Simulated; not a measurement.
## HfFe2: which magnetic order is lowest

A self-consistent run ends on one state, which hangs on the start. Several orders of HfFe2 are therefore started and their energies compared.

Calculated with an electronic-structure code; PBEsol; plane-wave spin-polarised DFT, collinear, default PAW files, self-consistent single point.

In doubt: warnings of the run leave room for a lower electronic state (step 3), so energies may not be the lowest and differences between runs may mislead.

## Step 1: The structure

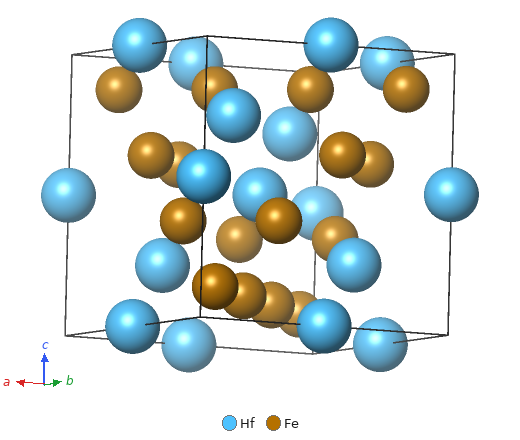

The cell as given, from a free direction (hafnium blue, iron orange). This picture shows the conventional cell, with its axes. Some periodic images of atoms are drawn too.

## Step 2: Run 1 (ferro ++++)

The first start has every moment pointing the same way.

Input file input.yaml:

```yaml
crystal:
  lattice:
    - [0.0, 3.5094110493, 3.5094110493]
    - [3.5094110493, 0.0, 3.5094110493]
    - [3.5094110493, 3.5094110493, 0.0]
  atoms:
    - { symbol: Hf, position: [0.0, 0.0, 0.0] }
    - { symbol: Hf, position: [0.25, 0.25, 0.25] }
    - { symbol: Fe, position: [0.625, 0.625, 0.625], spin: 2.8 }
    - { symbol: Fe, position: [0.125, 0.625, 0.625], spin: 2.8 }
    - { symbol: Fe, position: [0.625, 0.125, 0.625], spin: 2.8 }
    - { symbol: Fe, position: [0.625, 0.625, 0.125], spin: 2.8 }
magnetization:
  spin_polarized: true
kpoints:
  mp_grid: { grid: [10, 10, 10] }
hamiltonian:
  xc: pbesol
scf:
  occupations: { method: fermi_dirac, width: 0.1 }
  lower_state_search: "off"
checkpoint:
  write: ground.run
  compress: false
  write_wavefunctions: false
  write_every: 100000
```

The run is started by

```
dft run input.yaml --threads 4 --pin off --max-ram 8192MiB --backend cpu --events-out ev --progress --plain --runs-dir out
```

Numbers of over 12 decimals in the logs are rounded to 6 here.

The program printed:

```text
Engine: dft, aarch64-unknown-linux-gnu
Pseudopotentials: kind: paw
Pseudopotential: Hf, paw, valence charge 26, recommended cutoff 420 eV (normal), Hf.paw
Pseudopotential: Fe, paw, valence charge 16, recommended cutoff 420 eV (normal), Fe.paw
Functional definition: PBEsol
  exchange = pbesol_x
  correlation = pbesol_c
Crystal: 6 atoms, lattice volume = 86.444 Å³
Basis set: ecut = 420 eV, 1687 PW (Γ)
Bands: 77, of which v1, the nominal top of the filled ones, is band 58 counted from 1 (57 counted from 0)
Symmetry: 48 space group operations
Space group: Fd-3m (ITA 227), of the structure as read, at distance tolerance 4.4e-5 Å
Magnetic group: BNS 227.128 (UNI 1630), of the structure as read, at distance tolerance 4.4e-5 Å
k-points: 47 of 1000
Non-local potential: Hf, projectors of the file, l = 0: 3, l = 1: 2, l = 2: 2, l = 3: 3
Non-local potential: Fe, projectors of the file, l = 0: 3, l = 1: 2, l = 2: 3, l = 3: 1
PAW form: soft (Blöchl's): semilocal exchange-correlation on the pseudo side does not see the compensation charge
PAW frozen core: Hf, regenerated for the run's functional, and the local potential with it (the file was generated under x = pbe(κ = 0.804, μ = 0.219515), c = pbe(β = 0.066725))
PAW frozen core: Fe, regenerated for the run's functional, and the local potential with it (the file was generated under x = pbe(κ = 0.804, μ = 0.219515), c = pbe(β = 0.066725))
PAW one-centre angular grid: Hf, 590 points (default); XC on 64 Gauss nodes
PAW one-centre angular grid: Fe, 590 points (default); XC on 64 Gauss nodes
Initial density: superposition of atomic densities (chi_scale 0.1, normalization cell)
Starting moments: Σ|m| = 11.2 μB on 4 of 6 sites
Initial wavefunctions: pseudopotential atomic-orbital guess
Functional: x = pbesol(κ = 0.804, μ = 0.123457), c = pbesol(β = 0.046)
SCF iter   1: F=—  HF=-48995.023560 eV  |F-HF|=—  |Δ(HF+E_count)|=         —  Δρ=6.50e-2 (↑5.86e-2 ↓6.50e-2)  dr2=1.03e1  dr2_m=2.31e0  M=7.091 μB ∫|m|=8.540 μB  β_m=0.30  ethr=3.10e-3  ⟨swp⟩=5.0  Hψ=21464  notcnv=0  defer=201
preconditioner: auto → Kerker (q_TF=auto, 2.865 Å⁻¹)  [metal: Δε(μ)=0.014 eV  Ē_g=13.336 eV  σ=0.100 eV  W_gap=0.03  n_scr=26 (ndim 8)  ℏωp=35.7 eV  f_vac=0.000  D(μ)=3.32/eV (n_scr^D=26)]
spin=Collinear: Kerker preconditioning applied to the charge; magnetization (m = ρ↑ − ρ↓) channel mixes plain (no charge-response kernel on spin).
SCF iter   2: F=—  HF=-48994.421270 eV  |F-HF|=—  |Δ(HF+E_count)|=   6.02e-1  Δρ=5.84e-2 (↑5.84e-2 ↓3.37e-2)  dr2=4.29e0  dr2_m=1.20e0  M=7.010 μB ∫|m|=8.665 μB  β_m=0.30  ethr=3.10e-3  ⟨swp⟩=2.0  Hψ=9447  notcnv=0  defer=421
SCF iter   3: F=—  HF=-48993.677431 eV  |F-HF|=—  |Δ(HF+E_count)|=   7.44e-1  Δρ=3.18e-2 (↑2.62e-2 ↓3.18e-2)  dr2=1.92e0  dr2_m=5.37e-1  M=6.879 μB ∫|m|=8.757 μB  β_m=0.30  ethr=3.10e-3  ⟨swp⟩=2.1  Hψ=9908  notcnv=0  defer=421
SCF iter   4: F=—  HF=-48993.413501 eV  |F-HF|=—  |Δ(HF+E_count)|=   2.64e-1  Δρ=1.91e-2 (↑1.91e-2 ↓1.43e-2)  dr2=1.47e-1  dr2_m=2.03e-1  M=6.914 μB ∫|m|=8.975 μB  β_m=0.30  ethr=1.65e-3  ⟨swp⟩=2.3  Hψ=9687  notcnv=0  defer=375
SCF iter   5: F=—  HF=-48993.484521 eV  |F-HF|=—  |Δ(HF+E_count)|=   7.10e-2  Δρ=1.49e-2 (↑1.17e-2 ↓1.49e-2)  dr2=3.46e-2  dr2_m=1.35e-1  M=6.767 μB ∫|m|=8.915 μB  β_m=0.30  ethr=1.26e-4  ⟨swp⟩=2.0  Hψ=11401  notcnv=0  defer=375
SCF iter   6: F=—  HF=-48993.530363 eV  |F-HF|=—  |Δ(HF+E_count)|=   4.58e-2  Δρ=1.07e-2 (↑9.54e-3 ↓1.07e-2)  dr2=3.52e-3  dr2_m=7.97e-2  M=6.697 μB ∫|m|=8.916 μB  β_m=0.30  ethr=2.98e-5  ⟨swp⟩=2.0  Hψ=13347  notcnv=0  defer=375
SCF iter   7: F=—  HF=-48993.548296 eV  |F-HF|=—  |Δ(HF+E_count)|=   1.79e-2  Δρ=9.02e-3 (↑7.20e-3 ↓9.02e-3)  dr2=9.81e-3  dr2_m=5.09e-2  M=6.626 μB ∫|m|=8.896 μB  β_m=0.30  ethr=3.03e-6  ⟨swp⟩=2.0  Hψ=9839  notcnv=0  defer=375
SCF iter   8: F=—  HF=-48993.561553 eV  |F-HF|=—  |Δ(HF+E_count)|=   1.33e-2  Δρ=6.84e-3 (↑6.84e-3 ↓5.88e-3)  dr2=2.25e-3  dr2_m=3.10e-2  M=6.584 μB ∫|m|=8.892 μB  β_m=0.30  ethr=3.03e-6  ⟨swp⟩=2.9  Hψ=12984  notcnv=0  defer=375
SCF iter   9: F=—  HF=-48993.565163 eV  |F-HF|=—  |Δ(HF+E_count)|=   3.61e-3  Δρ=5.12e-3 (↑4.91e-3 ↓5.12e-3)  dr2=3.14e-4  dr2_m=1.99e-2  M=6.539 μB ∫|m|=8.878 μB  β_m=0.30  ethr=1.94e-6  ⟨swp⟩=2.7  Hψ=13317  notcnv=0  defer=375
Mixer restart at iter 9: flushing history
spin-set hold released at iteration 9 (site moments contracting): the magnetisation degrees of freedom join the quasi-Newton model from the next iteration; the mixer history was flushed
SCF iter  10: F=—  HF=-48993.569276 eV  |F-HF|=—  |Δ(HF+E_count)|=   4.11e-3  Δρ=4.09e-3 (↑4.09e-3 ↓3.99e-3)  dr2=1.11e-4  dr2_m=1.29e-2  M=6.507 μB ∫|m|=8.867 μB  β_m=0.56  ethr=2.71e-7  ⟨swp⟩=2.5  Hψ=11086  notcnv=0  defer=375
SCF iter  11: F=—  HF=-48993.576095 eV  |F-HF|=—  |Δ(HF+E_count)|=   6.82e-3  Δρ=2.11e-3 (↑5.83e-4 ↓2.11e-3)  dr2=6.45e-3  dr2_m=5.69e-4  M=6.393 μB ∫|m|=8.818 μB  β_m=0.48  ethr=9.56e-8  ⟨swp⟩=2.7  Hψ=13235  notcnv=0  defer=375
SCF iter  12: F=—  HF=-48993.575598 eV  |F-HF|=—  |Δ(HF+E_count)|=   4.97e-4  Δρ=4.41e-4 (↑4.41e-4 ↓2.96e-4)  dr2=3.91e-5  dr2_m=9.63e-5  M=6.376 μB ∫|m|=8.809 μB  β_m=0.74  ethr=9.56e-8  ⟨swp⟩=2.1  Hψ=12667  notcnv=0  defer=375
SCF iter  13: F=—  HF=-48993.575685 eV  |F-HF|=—  |Δ(HF+E_count)|=   8.74e-5  Δρ=2.00e-4 (↑1.63e-4 ↓2.00e-4)  dr2=7.07e-6  dr2_m=2.55e-5  M=6.373 μB ∫|m|=8.795 μB  β_m=0.87  ethr=3.37e-8  ⟨swp⟩=2.0  Hψ=12383  notcnv=0  defer=375
SCF iter  14: F=—  HF=-48993.575720 eV  |F-HF|=—  |Δ(HF+E_count)|=   3.47e-5  Δρ=7.71e-5 (↑7.71e-5 ↓5.03e-5)  dr2=9.75e-7  dr2_m=3.04e-6  M=6.371 μB ∫|m|=8.781 μB  β_m=0.94  ethr=6.10e-9  ⟨swp⟩=2.0  Hψ=11473  notcnv=0  defer=375
SCF iter  15: F=—  HF=-48993.575723 eV  |F-HF|=—  |Δ(HF+E_count)|=   3.36e-6  Δρ=3.38e-5 (↑3.38e-5 ↓3.30e-5)  dr2=1.18e-6  dr2_m=5.74e-7  M=6.371 μB ∫|m|=8.777 μB  β_m=0.78  ethr=8.40e-10  ⟨swp⟩=3.0  Hψ=13773  notcnv=0  defer=375
SCF iter  16: F=—  HF=-48993.575722 eV  |F-HF|=—  |Δ(HF+E_count)|=   1.04e-6  Δρ=7.77e-6 (↑5.09e-6 ↓7.77e-6)  dr2=4.43e-8  dr2_m=1.92e-8  M=6.370 μB ∫|m|=8.774 μB  β_m=0.89  ethr=8.62e-11  ⟨swp⟩=2.6  Hψ=22076  notcnv=0
SCF iter  17: F=-48993.575722 eV  HF=-48993.575722 eV  |F-HF|=5.20e-9  |Δ(HF+E_count)|=   4.51e-8  Δρ=2.32e-6 (↑2.32e-6 ↓1.48e-6)  dr2=5.36e-9  dr2_m=1.74e-9  M=6.370 μB ∫|m|=8.773 μB  ethr=3.82e-11  ⟨swp⟩=3.0  Hψ=16822  notcnv=0
SCF 1 converged in 17 iterations: F = -48993.575722 eV  dr2 = 5.36e-9
  greatest PAW one-centre occupation: 1.001 electrons in one spin orbital (limit 2), on the Fe atom at site 3 (counted from 0), in its partial waves of l = 1
SCF converged after 17 iterations
Magnetization: 6.3704 μB (61.1852 up, 54.8148 down)
Absolute magnetization: 8.7774 μB (∫|ρ↑−ρ↓|, with the PAW one-centre terms)
Spin contamination: 0.5591 ħ² per cell (⟨S²⟩ above its minimum at these occupations)
Per-site moments (μB) at R_I (Å): [(-0.314317, 1.200313), (-0.314317, 1.200313), (1.876548, 1.023630), (1.876548, 1.023630), (1.876548, 1.023630), (1.876548, 1.023630)]
Free energy (F): -48993.575722 eV
Harris-Foulkes:  -48993.575722 eV  (|F-HF|=5.20e-9)
Internal energy: -48993.425720 eV  (E = F + TS)
E sigma→0 (E₀):  -48993.500721 eV
Entropy (-TS):   -0.150002 eV (-25.000 meV/atom)
Fermi energy:    19.901692 eV
--- Per-component energies (eV) ---
  E_band       = -679.124835
  E_kinetic    = 2253.061497
  E_local      = -17783.377382  (includes V_loc(G=0)·N_el)
  E_nonlocal   = -1606.453120
  E_hartree    = 7971.987967
  E_xc         = -1066.014711
  E_vxc        = -1140.330018  (∫ρ·V_xc dr)
  E_paw        = -18950.074740  (= ΣΔE_a)
  E_vpaw       = 1653.985046  (= ΣTr[D̂ρ^β])
  E_aug_tail   = 0.003276  (compensation charges beyond the density's cutoff)
  E_ewald      = -19815.777496
  E_core_change = 3.218990  (= ΣΔE_core)
  E_smearing   = -0.150002  (= −TS)
  E_closure    = -0.000000  (closes the sum)
  Σ components = -48993.575722   (vs F -48993.575722, Δ=0.00e0)
```

The job ended after 17 s (4 threads of Arm Neoverse V2, shared host; peak memory 0.74 GiB).

Site moment by atom:

| atom | site moment (μB) |
| --- | --- |
| Hf1 | -0.31 |
| Hf2 | -0.31 |
| Fe3 | 1.88 |
| Fe4 | 1.88 |
| Fe5 | 1.88 |
| Fe6 | 1.88 |

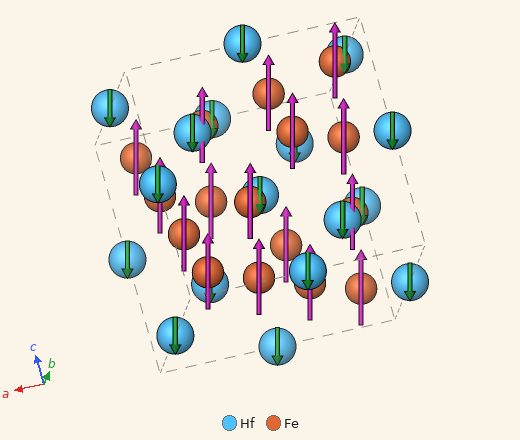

Site moment as arrows, the longest 1.88 μB. Up and down stand for the sign. Arrows give size and sign along the axis of quantisation, drawn up and down the page. Each arrow also spans its atom, so small moments look longer than they are. The two directions have two colours. Some periodic images of atoms are drawn too.

The run ends ferromagnetic, with moments up to 1.88 μB.

## Step 3: Run 2 (antiferro ++−−)

Now an order with opposed moments, at the same cutoff and smearing.

Edit input.yaml of step 2 so:

```diff
@@ -10,4 +10,4 @@
     - { symbol: Fe, position: [0.125, 0.625, 0.625], spin: 2.8 }
-    - { symbol: Fe, position: [0.625, 0.125, 0.625], spin: 2.8 }
-    - { symbol: Fe, position: [0.625, 0.625, 0.125], spin: 2.8 }
+    - { symbol: Fe, position: [0.625, 0.125, 0.625], spin: -2.8 }
+    - { symbol: Fe, position: [0.625, 0.625, 0.125], spin: -2.8 }
 magnetization:
```

The program printed:

```text
[...]
Crystal: 6 atoms, lattice volume = 86.444 Å³
Basis set: ecut = 420 eV, 1687 PW (Γ)
Bands: 77, of which v1, the nominal top of the filled ones, is band 58 counted from 1 (57 counted from 0)
Symmetry: 8 space group operations
[...]
k-points: 171 of 1000
[...]
Starting moments: Σ|m| = 11.2 μB on 4 of 6 sites
Starting magnetic order: altermagnet, d-wave, planar spin-momentum locking; spin-degenerate planes through Γ normal to [1 -1 1], [1 1 -1] of the run's lattice
[...]
SCF iter   1: F=—  HF=-48994.084590 eV  |F-HF|=—  |Δ(HF+E_count)|=         —  Δρ=8.01e-2 (↑8.01e-2 ↓8.01e-2)  dr2=9.56e0  dr2_m=4.37e0  M=0.000 μB ∫|m|=7.304 μB  β_m=0.30  ethr=3.10e-3  ⟨swp⟩=4.3  Hψ=78767  notcnv=0  defer=1124
[...]
SCF iter  29: F=-48993.002835 eV  HF=-48993.002835 eV  |F-HF|=1.28e-8  |Δ(HF+E_count)|=   1.40e-8  Δρ=3.14e-6 (↑2.79e-6 ↓3.14e-6)  dr2=1.33e-8  dr2_m=4.32e-9  M=0.001 μB ∫|m|=4.536 μB  ethr=1.48e-11  ⟨swp⟩=1.4  Hψ=65489  notcnv=0
The SCF converged. Along the directions that its mixing steps explored, a Ritz value of the dielectric operator 1 − χ₀K read negative at each of the last 4 readings (its real part and the size of its imaginary part sum to between -0.18 and -0.14).
SCF 1 converged in 29 iterations: F = -48993.002835 eV  dr2 = 1.33e-8
[...]
No search for a lower state was made along the close's negative reading: the deck asks for none (scf.lower_state_search: off) (following: asked_to_warn; scf.lower_state_search in the input reference).
SCF converged after 29 iterations
Magnetization: 0.0005 μB (58.0003 up, 57.9997 down)
Absolute magnetization: 4.5369 μB (∫|ρ↑−ρ↓|, with the PAW one-centre terms)
[...]
Per-site moments (μB) at R_I (Å): [(-1.7778313646514642e-5, 1.200313), (-1.7778313646411196e-5, 1.200313), (1.050408, 1.023630), (1.050408, 1.023630), (-1.050116, 1.023630), (-1.050116, 1.023630)]
Free energy (F): -48993.002835 eV
[...]
Internal energy: -48992.694261 eV  (E = F + TS)
E sigma→0 (E₀):  -48992.848548 eV
Entropy (-TS):   -0.308574 eV (-51.429 meV/atom)
Fermi energy:    19.829623 eV
[...]
```

It took 95 s on 4 threads; peak memory 1.6 GiB; 6 min of CPU time.

Site moment by atom:

| atom | site moment (μB) |
| --- | --- |
| Hf1 | 0.00 |
| Hf2 | 0.00 |
| Fe3 | 1.05 |
| Fe4 | 1.05 |
| Fe5 | -1.05 |
| Fe6 | -1.05 |

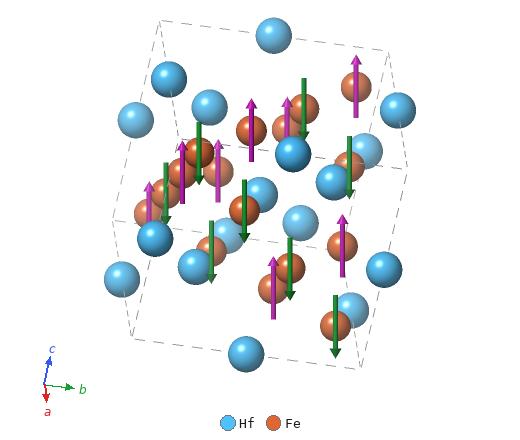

Site moment as arrows, the longest 1.05 μB. Up and down stand for the sign. Arrows give size and sign along the axis of quantisation, drawn up and down the page. The two directions have two colours. Some periodic images of atoms are drawn too.

The run ends antiferromagnetic, with moments up to 1.05 μB, 95.5 meV an atom above the first run in free energy.

## Step 4: Start 3: antiferro q=(0,1/2,1/2) +−+−+−−+

Wavevectors q are in fractions of the reciprocal vectors of the first cell as typed.

The cell is doubled to 12 atoms to hold this order.

input.yaml, the sections that differ from step 3:

```yaml
crystal:
  lattice:
    - [0.0, 3.5094110493, 3.5094110493]
    - [7.0188220986, 0.0, 7.0188220986]
    - [7.0188220986, 3.5094110493, 3.5094110493]
  atoms:
    - { symbol: Hf, position: [0.0, 0.0, 0.0] }
    - { symbol: Hf, position: [0.0, 0.5, 0.0] }
    - { symbol: Hf, position: [0.25, 0.0, 0.25] }
    - { symbol: Hf, position: [0.25, 0.5, 0.25] }
    - { symbol: Fe, position: [0.625, 0.0, 0.625], spin: 2.8 }
    - { symbol: Fe, position: [0.625, 0.5, 0.625], spin: -2.8 }
    - { symbol: Fe, position: [0.125, 0.0, 0.625], spin: 2.8 }
    - { symbol: Fe, position: [0.125, 0.5, 0.625], spin: -2.8 }
    - { symbol: Fe, position: [0.625, 0.75, 0.625], spin: 2.8 }
    - { symbol: Fe, position: [0.625, 0.25, 0.625], spin: -2.8 }
    - { symbol: Fe, position: [0.625, 0.25, 0.125], spin: -2.8 }
    - { symbol: Fe, position: [0.625, 0.75, 0.125], spin: 2.8 }
kpoints:
  mp_grid: { grid: [10, 5, 10] }
# magnetization, hamiltonian, scf, checkpoint: as in step 3
```

The program printed:

```text
[...]
Free energy (F): -97986.067938 eV
[...]
Internal energy: -97985.458554 eV  (E = F + TS)
E sigma→0 (E₀):  -97985.763246 eV
Entropy (-TS):   -0.609384 eV (-50.782 meV/atom)
Fermi energy:    19.846266 eV
[...]
[key lines of the parts left out:]
SCF converged after 28 iterations
Magnetization: 0.0000 μB (116.0000 up, 116.0000 down)
```

It took 4 min on 4 threads; peak memory 3.1 GiB; 16 min of CPU time.

Site moment by atom:

| atom | site moment (μB) |
| --- | --- |
| Hf1 | 0.02 |
| Hf2 | -0.02 |
| Hf3 | 0.02 |
| Hf4 | -0.02 |
| Fe5 | 1.48 |
| Fe6 | -1.48 |
| Fe7 | 1.48 |
| Fe8 | -1.48 |
| Fe9 | 1.08 |
| Fe10 | -1.08 |
| Fe11 | -1.08 |
| Fe12 | 1.08 |

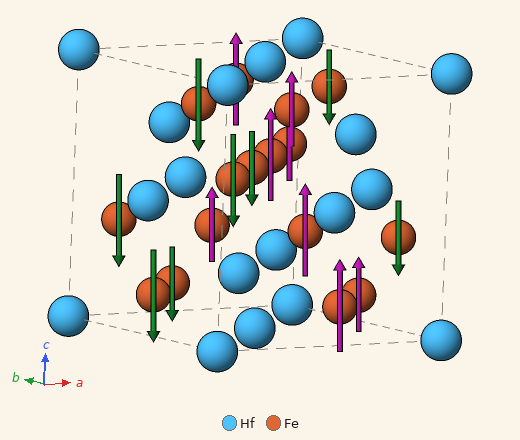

Site moment as arrows, the longest 1.48 μB. Up and down stand for the sign. Arrows give size and sign along the axis of quantisation, drawn up and down the page. The two directions have two colours. Some periodic images of atoms are drawn too.

The run ends antiferromagnetic, with moments up to 1.48 μB, 90.3 meV an atom above the first run in free energy.

## Step 5: Order 4, typed as antiferro q=(0,1/2,1/2) +−+−+−+−

A self-consistent run from these starting moments shows which magnetic state they lead to.

The cell is doubled to 12 atoms to hold this order.

Edit input.yaml of step 4 so:

```diff
@@ -16,4 +16,4 @@
     - { symbol: Fe, position: [0.625, 0.25, 0.625], spin: -2.8 }
-    - { symbol: Fe, position: [0.625, 0.25, 0.125], spin: -2.8 }
-    - { symbol: Fe, position: [0.625, 0.75, 0.125], spin: 2.8 }
+    - { symbol: Fe, position: [0.625, 0.25, 0.125], spin: 2.8 }
+    - { symbol: Fe, position: [0.625, 0.75, 0.125], spin: -2.8 }
 magnetization:
```

The program printed:

```text
[...]
Crystal: 12 atoms, lattice volume = 172.887 Å³
Basis set: ecut = 420 eV, 3379 PW (Γ), FFT grids on a1, a2−a3, −a1+a3
Bands: 153, of which v1, the nominal top of the filled ones, is band 116 counted from 1 (115 counted from 0)
Symmetry: 8 space group operations
[...]
k-points: 63 of 500 (time reversal used)
[...]
Free energy (F): -97986.280830 eV
[...]
Internal energy: -97985.727537 eV  (E = F + TS)
E sigma→0 (E₀):  -97986.004184 eV
Entropy (-TS):   -0.553292 eV (-46.108 meV/atom)
Fermi energy:    19.861672 eV
[...]
[key lines of the parts left out:]
SCF converged after 21 iterations
Magnetization: 0.0000 μB (116.0000 up, 116.0000 down)
```

Run time: 1.7 min. Hardware: 4 threads; peak memory 2.1 GiB.

The run ends antiferromagnetic, with moments up to 1.44 μB, 72.6 meV an atom above the first run in free energy.

## Step 6: The states side by side

Lowest of the starts tried; no proof of the ground state. Ranking, by row:

| typed order | final state | order kept | energy over the lowest (meV an atom) | energy (meV a magnetic atom) | largest moment (μB) | net moment (μB a cell) | atoms |
| --- | --- | --- | --- | --- | --- | --- | --- |
| ferro ++++ | ferromagnetic | yes | 0 | 0 | 1.877 | 6.37 | 6 |
| antiferro q=(0,1/2,1/2) +-+-+-+- | antiferromagnetic | yes | 72.55 | 108.8 | 1.442 | 0 | 12 |
| antiferro q=(0,1/2,1/2) +-+-+--+ | antiferromagnetic | yes | 90.29 | 135.4 | 1.481 | 0 | 12 |
| antiferro ++-- | antiferromagnetic | yes | 95.48 | 143.2 | 1.05 | 0.001 | 6 |

## Step 7: Check by the couplings

Couplings from a run on the lowest state (constrained moments), the nearest shells, then any above a tenth of the largest J:

| pair | distance (Å) | mean J (meV) | range within the shell (meV) |
| --- | --- | --- | --- |
| Fe–Fe | 2.48 | 22.1 | 0 |
| Fe–Fe | 4.30 | -0.831 | 0 |
| Fe–Fe | 4.96 | 1.60 | 5.9 |
| Fe–Fe | 5.55 | -0.0930 | 0 |
| Fe–Fe | 6.57 | 0.0286 | 0 |
| Fe–Fe | 7.02 | -0.463 | 0 |

With E = −Σ J e·e over ordered pairs, summed pair by pair out to 7.44 Å, the orders cost (meV a magnetic atom):

| typed order | self-consistent | from the couplings |
| --- | --- | --- |
| ferro ++++ | 0.0 | 0.0 |
| antiferro q=(0,1/2,1/2) +-+-+-+- | 108.8 | 101.0 |
| antiferro q=(0,1/2,1/2) +-+-+--+ | 135.4 | 147.9 |
| antiferro ++-- | 143.2 | 163.0 |

## Step 8: Outcome

- lowest state found: ferromagnetic (typed ferro ++++)
- largest site moment in that state: 1.88 μB
- net moment a cell in that state: 6.37 μB
- next state: antiferromagnetic, 109 meV a magnetic atom higher

**Reading.** Of the runs that finished, the ferromagnetic state from the start «ferro ++++» lies lowest, with moments up to 1.88 μB, 109 meV a magnetic atom below the next, an antiferromagnetic state. The couplings rank the orders as the self-consistent runs do; the largest miss is 19.8 meV, on an order at 143 meV.

**Limits.** Only free energies at a smearing of 0.1 eV are compared; with states at the Fermi level the differences shift at zero width. Only 4 distinct end states were reached, which is no proof of the ground state: further patterns and wavevectors are not in the ranking. The cell is a computed entry of a database, at its computed volume; whether it is the phase that this substance takes at low temperature was not checked, so the results belong to this structure alone. The program's own search for lower states was off in the run that this rests on.

[Logs and program files are shortened in this print: banners, set-up blocks, solver, clock and traceback lines can be left out without a mark of their own.]

[Logs are printed without paths, hosts, clocks, repeated set-up lines and the standing remarks that a program may print on its own settings, such as how far it seeks lower states.]

[Hosts, paths, dates, database ids (printed as entryN), source tags and the programs' standing remarks are cut or masked in the printed files.]

[Where a cell is said to come from a database of computed structures, the database is the Materials Project.]
